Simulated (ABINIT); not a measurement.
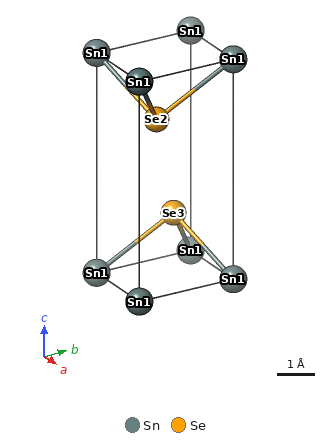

Figure 1. The structure as given in the input (ball-and-stick view of the cell of the calculation, seen slightly off an axis; atoms are numbered from 1 in the order of the input). Near neighbours in the crystal (not all of them lie inside the picture): Sn has 6 Se at 2.68 Å; Se has 3 Sn at 2.68 Å.

**SnSe2: positron calculation (part 1 of 2)**

- system: SnSe2 (P-3m1, 3 atoms in the cell)
- method: Kohn-Sham DFT of a periodic cell, PBE, JTH PAW PBE v2.0, no spin polarisation (ABINIT 10.8.3)

The structure derives from an entry of the Crystallography Open Database.

The input
```
# Datasets
ndtset 2

# Pseudopotentials
pp_dirpath "./"
pseudos "Sn.GGA_PBE-JTH.xml, Se.GGA_PBE-JTH.xml"

# Structure
acell 7.2017462609 7.2017462609 11.5953595007
rprim
     1.0000000000     0.0000000000     0.0000000000
    -0.5000000000     0.8660254038     0.0000000000
     0.0000000000     0.0000000000     1.0000000000
ntypat 2
znucl 50 34
natom 3
typat 1 2 2
xred
            0.0            0.0            0.0
            2/3            1/3   0.7510000000
            1/3            2/3   0.2490000000

# Plane-wave basis
ecut 16.0
pawecutdg 32.0

# Exchange and correlation
ixc 11

# SCF cycle
nstep 80

# Output
iomode 3
prteig 0
prtebands 0
prtwf 0

# Dataset 1: electrons
kptopt1 1
ngkpt1 6 6 4
nshiftk1 1
shiftk1 0.0 0.0 0.0
nband1 17
occopt1 3
tsmear1 0.05 eV
tolvrs1 1.0e-10
prtden1 1

# Dataset 2: positron in the electrons' density
positron2 1
ixcpositron2 3
getden2 1
kptopt2 0
nkpt2 1
kpt2 0.0 0.0 0.0
nband2 1
occopt2 2
occ2 1.0
posocc2 1.0
toldfe2 1.0e-9
optforces2 0
optstress2 0
prtden2 0
```

Command:
```bash
abinit run.abi > log 2>&1
```

The program's output
```
.Version 10.8.3 of ABINIT
 DATASET    1 : space group P-3 m 1 (#164); Bravais hP (primitive hexag.)
================================================================================
 Values of the parameters that define the memory need for DATASET  1.
     intxc =       0    ionmov =       0      iscf =      17    lmnmax =      18
     lnmax =       6     mgfft =      45  mpssoang =       3    mqgrid =    3001
     natom =       3  nloc_mem =       2    nspden =       1   nspinor =       1
    nsppol =       1      nsym =      12    n1xccc =       1    ntypat =       2
    occopt =       3   xclevel =       2
       mpw =        1617          nfft =       32805          nkpt =          24
 PAW method is used; the additional fine FFT grid is defined by:
   mgfftf=        60    nfftf =     96000
================================================================================
================================================================================

 DATASET    2 : space group P-3 m 1 (#164); Bravais hP (primitive hexag.)
================================================================================
 Values of the parameters that define the memory need for DATASET  2.
     intxc =       0    ionmov =       0      iscf =      17    lmnmax =      18
     lnmax =       6     mgfft =      45  mpssoang =       3    mqgrid =    3001
     natom =       3  nloc_mem =       2    nspden =       1   nspinor =       1
    nsppol =       1      nsym =      12    n1xccc =       1    ntypat =       2
    occopt =       2   xclevel =       2
       mpw =         815          nfft =       32805          nkpt =           1
 PAW method is used; the additional fine FFT grid is defined by:
   mgfftf=        60    nfftf =     96000
================================================================================
================================================================================

--------------------------------------------------------------------------------
------------- Echo of variables that govern the present computation ------------
--------------------------------------------------------------------------------
 -outvars: echo values of preprocessed input variables --------
            acell      7.2017462609E+00  7.2017462609E+00  1.1595359501E+01 Bohr
              amu      1.18710000E+02  7.89600000E+01
             ecut      1.60000000E+01 Hartree
           getden1          0
           getden2          1
              ixc          11
      ixcpositron1          1
      ixcpositron2          3
           jdtset        1    2
           kptopt1          1
           kptopt2          0
         kptrlatt        6    0    0      0    6    0      0    0    4
          kptrlen1     4.32104776E+01
          kptrlen2     3.00000000E+01
            natom           3
            nband1         17
            nband2          1
           ndtset           2
            ngfft          27      27      45
          ngfftdg          40      40      60
             nkpt1         24
             nkpt2          1
            nstep          80
             nsym          12
           ntypat           2
           occopt1          3
           occopt2          2
        optforces1          2
        optforces2          0
        optstress1          1
        optstress2          0
        pawecutdg      3.20000000E+01 Hartree
         positron1          0
         positron2          1
           prtden1          1
           prtden2          0
        prtebands           0
           prteig           0
            prtwf           0
            rprim      1.0000000000E+00  0.0000000000E+00  0.0000000000E+00
                      -5.0000000000E-01  8.6602540380E-01  0.0000000000E+00
                       0.0000000000E+00  0.0000000000E+00  1.0000000000E+00
           shiftk1     0.00000000E+00  0.00000000E+00  0.00000000E+00
           shiftk2     5.00000000E-01  5.00000000E-01  5.00000000E-01
          spgroup         164
           toldfe1     0.00000000E+00 Hartree
           toldfe2     1.00000000E-09 Hartree
           tolvrs1     1.00000000E-10
           tolvrs2     0.00000000E+00
           tsmear1     1.83746611E-03 Hartree
           tsmear2     1.00000000E-02 Hartree
            typat      1  2  2
           useylm           1
           xangst      0.0000000000E+00  0.0000000000E+00  0.0000000000E+00
                       1.9054999987E+00  1.1001409372E+00  4.6081359969E+00
                      -7.0517665732E-17  2.2002818744E+00  1.5278639990E+00
            xcart      0.0000000000E+00  0.0000000000E+00  0.0000000000E+00
                       3.6008731304E+00  2.0789650712E+00  8.7081149850E+00
                      -1.3325907527E-16  4.1579301424E+00  2.8872445157E+00
             xred      0.0000000000E+00  0.0000000000E+00  0.0000000000E+00
                       6.6666666667E-01  3.3333333333E-01  7.5100000000E-01
                       3.3333333333E-01  6.6666666667E-01  2.4900000000E-01
            znucl       50.00000   34.00000

================================================================================

 chkinp: Checking input parameters for consistency, jdtset=   1.

 chkinp: Checking input parameters for consistency, jdtset=   2.

================================================================================
== DATASET  1 ==================================================================

--- !DatasetInfo
iteration_state: {dtset: 1, }
dimensions: {natom: 3, nkpt: 24, mband: 17, nsppol: 1, nspinor: 1, nspden: 1, mpw: 1617, }
cutoff_energies: {ecut:  16.0, pawecutdg:  32.0, }
electrons: {nelect:   2.60000000E+01, charge:   0.00000000E+00, occopt:   3.00000000E+00, tsmear:   1.83746611E-03, }
meta: {optdriver: 0, ionmov: 0, optcell: 0, iscf: 17, paral_kgb: 0, }
...

 Exchange-correlation functional for the present dataset will be:
  GGA: Perdew-Burke-Ernzerhof functional - ixc=11
  J.P.Perdew, K.Burke, M.Ernzerhof, PRL 77, 3865 (1996)

 Real(R)+Recip(G) space primitive vectors, cartesian coordinates (Bohr,Bohr^-1):
 R(1)=  7.2017463  0.0000000  0.0000000  G(1)=  0.1388552  0.0801681  0.0000000
 R(2)= -3.6008731  6.2368952  0.0000000  G(2)=  0.0000000  0.1603362  0.0000000
 R(3)=  0.0000000  0.0000000 11.5953595  G(3)=  0.0000000  0.0000000  0.0862414
 Unit cell volume ucvol=  5.2082339E+02 bohr^3
 Angles (23,13,12)=  9.00000000E+01  9.00000000E+01  1.20000000E+02 degrees

 Coarse grid specifications (used for wave-functions):

 getcut: wavevector=  0.0000  0.0000  0.0000  ngfft=  27  27  45
         ecut(hartree)=     16.000   => boxcut(ratio)=   2.00696

 Fine grid specifications (used for densities):

 getcut: wavevector=  0.0000  0.0000  0.0000  ngfft=  40  40  60
         ecut(hartree)=     32.000   => boxcut(ratio)=   2.03202

--- Pseudopotential description ------------------------------------------------
- pspini: atom type   1  psp file is ./Sn.GGA_PBE-JTH.xml
 Pseudopotential format is: paw10
 basis_size (lnmax)=  6 (lmn_size= 18), orbitals=   0   0   1   1   2   2
 Spheres core radius: rc_sph= 2.51086398
 Shapefunction is BESSEL type: shapef(r,l)=aa(1,l)*jl(q(1,l)*r)+aa(2,l)*jl(q(2,l)*r)
 Radius for shape functions =  1.40702157
 Compensation charge density is not taken into account in XC energy/potential

- pspini: atom type   2  psp file is ./Se.GGA_PBE-JTH.xml
 Pseudopotential format is: paw10
 basis_size (lnmax)=  4 (lmn_size=  8), orbitals=   0   0   1   1
 Spheres core radius: rc_sph= 2.21132333
 Shapefunction is BESSEL type: shapef(r,l)=aa(1,l)*jl(q(1,l)*r)+aa(2,l)*jl(q(2,l)*r)
 Radius for shape functions =  2.00656599
 Compensation charge density is not taken into account in XC energy/potential

   2.29087519E+03                                ecore*ucvol(ha*bohr**3)
--------------------------------------------------------------------------------

================================================================================

--- !BeginCycle
iteration_state: {dtset: 1, }
solver: {iscf: 17, nstep: 80, nline: 4, wfoptalg: 10, }
tolerances: {tolvrs: 1.00E-10, }
...

     iter   Etot(hartree)      deltaE(h)  residm     nres2
 ETOT  1  -88.822169201602    -8.882E+01 1.161E-01 2.220E+00
 ETOT  2  -88.902353934439    -8.018E-02 2.515E-02 4.571E-01
 ETOT  3  -88.901917643522     4.363E-04 2.414E-03 5.935E-02
 ETOT  4  -88.901947155939    -2.951E-05 2.484E-03 2.162E-03
 ETOT  5  -88.901972713593    -2.556E-05 9.062E-04 1.529E-04
 ETOT  6  -88.901976170805    -3.457E-06 1.267E-03 9.511E-06
 ETOT  7  -88.901976526102    -3.553E-07 4.264E-04 1.731E-06
 ETOT  8  -88.901976599895    -7.379E-08 4.703E-04 1.223E-07
 ETOT  9  -88.901976602634    -2.740E-09 1.391E-04 3.790E-08
 ETOT 10  -88.901976603750    -1.116E-09 2.103E-04 1.029E-08
 ETOT 11  -88.901976603743     7.446E-12 9.051E-05 1.382E-09
 ETOT 12  -88.901976603743    -8.527E-14 1.752E-04 1.041E-10
 ETOT 13  -88.901976603747    -4.647E-12 7.495E-05 3.443E-11

 At SCF step   13       nres2   =  3.44E-11 < tolvrs=  1.00E-10 =>converged.

 Cartesian components of stress tensor (hartree/bohr^3)
  sigma(1 1)= -1.61373903E-04  sigma(3 2)=  0.00000000E+00
  sigma(2 2)= -1.61373903E-04  sigma(3 1)=  0.00000000E+00
  sigma(3 3)= -2.10283051E-04  sigma(2 1)=  0.00000000E+00

--- !ResultsGS
iteration_state: {dtset: 1, }
comment   : Summary of ground state results
lattice_vectors:
- [  7.2017463,   0.0000000,   0.0000000, ]
- [ -3.6008731,   6.2368952,   0.0000000, ]
- [  0.0000000,   0.0000000,  11.5953595, ]
lattice_lengths: [   7.20175,    7.20175,   11.59536, ]
lattice_angles: [ 90.000,  90.000, 120.000, ] # degrees, (23, 13, 12)
lattice_volume:   5.2082339E+02
convergence: {deltae: -4.647E-12, res2:  3.443E-11, residm:  7.495E-05, diffor: null, }
etotal    :  -8.89019766E+01
entropy   :   0.00000000E+00
fermie    :   8.28992389E-02
cartesian_stress_tensor: # hartree/bohr^3
- [ -1.61373903E-04,   0.00000000E+00,   0.00000000E+00, ]
- [  0.00000000E+00,  -1.61373903E-04,   0.00000000E+00, ]
- [  0.00000000E+00,   0.00000000E+00,  -2.10283051E-04, ]
pressure_GPa:   5.2274E+00
xred      :
- [  0.0000E+00,   0.0000E+00,   0.0000E+00, Sn]
- [  6.6667E-01,   3.3333E-01,   7.5100E-01, Se]
- [  3.3333E-01,   6.6667E-01,   2.4900E-01, Se]
cartesian_forces: # hartree/bohr
- [  4.97056597E-29,  -2.01388964E-28,   1.15648232E-18, ]
- [ -2.49185523E-28,   1.43867329E-28,  -1.52471117E-02, ]
- [  1.99479863E-28,   5.75216349E-29,   1.52471117E-02, ]
force_length_stats: {min:   1.15648232E-18, max:   1.52471117E-02, mean:   1.01647412E-02, }
...

 Integrated electronic density in atomic spheres:
 ------------------------------------------------
 Atom  Sphere_radius  Integrated_density
    1        2.51086         11.91161930
    2        2.21132          3.96173122
    3        2.21132          3.96173122

================================================================================

 ----iterations are completed or convergence reached----

 Mean square residual over all n,k,spin=   29.382E-08; max=  74.954E-06
 reduced coordinates (array xred) for    3 atoms
       0.000000000000      0.000000000000      0.000000000000
       0.666666666667      0.333333333333      0.751000000000
       0.333333333333      0.666666666667      0.249000000000
 rms dE/dt=  8.3342E-02; max dE/dt=  1.7680E-01; dE/dt below (all hartree)
    1       0.000000000000     -0.000000000000      0.000000000000
    2       0.000000000000     -0.000000000000      0.176795742002
    3      -0.000000000000     -0.000000000000     -0.176795742002

 cartesian coordinates (angstrom) at end:
    1      0.00000000000000     0.00000000000000     0.00000000000000
    2      1.90549999869437     1.10014093720680     4.60813599687231
    3     -0.00000000000000     2.20028187441359     1.52786399896299

 cartesian forces (hartree/bohr) at end:
    1      0.00000000000000    -0.00000000000000     0.00000000000000
    2     -0.00000000000000     0.00000000000000    -0.01524711174256
    3      0.00000000000000     0.00000000000000     0.01524711174256
 frms,max,avg= 7.1875574E-03 1.5247112E-02   0.000E+00  0.000E+00  0.000E+00 h/b
```
